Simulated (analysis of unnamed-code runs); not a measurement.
# Levels of V_Se–H in a monolayer of PtSe₂

A Se vacancy with one hydrogen atom (V_Se–H) in a single layer of PtSe₂, cut from the P3̄m1 crystal, in a cell of 27 atoms before the defect (PBEsol). Dots mark filled levels, one electron each.

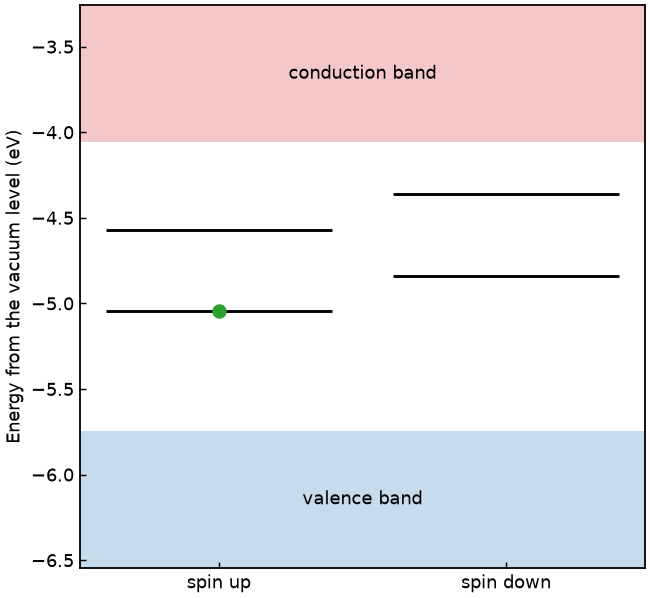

The host's gap runs from 5.75 to 4.06 eV below the vacuum, so it is 1.69 eV wide. Gaps by PBEsol fall short of measured ones as a rule, and spin–orbit coupling, left out here, shifts the band edges too. More than 0.15 eV from its edges the defect has one filled level, 0.70 eV (spin up) above the valence edge, and three empty ones, 0.91 eV (spin down), 1.17 eV (spin up) and 1.39 eV (spin down) above the valence edge. With a total moment of 1 μB the two spins have different levels. The neutral defect costs 1.37 eV under Pt-rich and 1.92 eV under Se-rich conditions, with H taken from the pure element. Only a total moment of 1 μB was run, so a state with another moment may lie lower. The layer was cut from the bulk crystal; whether it can stand alone isn't tested. These are one-particle levels of the neutral defect at the zone centre; they show where charge could go, not at which Fermi level the charge changes.

Unless a measurement is named, the values are calculated.

Measured cost of this study's runs, whether or not they are used above (cutoff 420 eV), all on 4 threads of Arm Neoverse V1, shared host:

| run | level | formula | atoms | k-mesh | wall time |
| --- | --- | --- | --- | --- | --- |
| cell relaxation | PBEsol | PtSe2 | 3 | 10×10×1 | 11 s |
| SCF | PBEsol | PtSe2 | 27 | 1×1×1 | 7.2 s |
| SCF | PBEsol | PtSe2 | 27 | 2×2×1 | 12 s |
| relaxation of atoms | PBEsol | PtSe2 | 27 | 2×2×1 | 2.2 min |
| SCF and bands | PBEsol | PtSe2 | 3 | 6×6×1 | 6.2 s |
| relaxation of atoms | PBEsol, spin-polarised | HPt9Se17 | 27 | 2×2×1 | 8.1 min |
| SCF | PBEsol, spin-polarised | HPt9Se17 | 27 | 2×2×1 | 7.5 min |
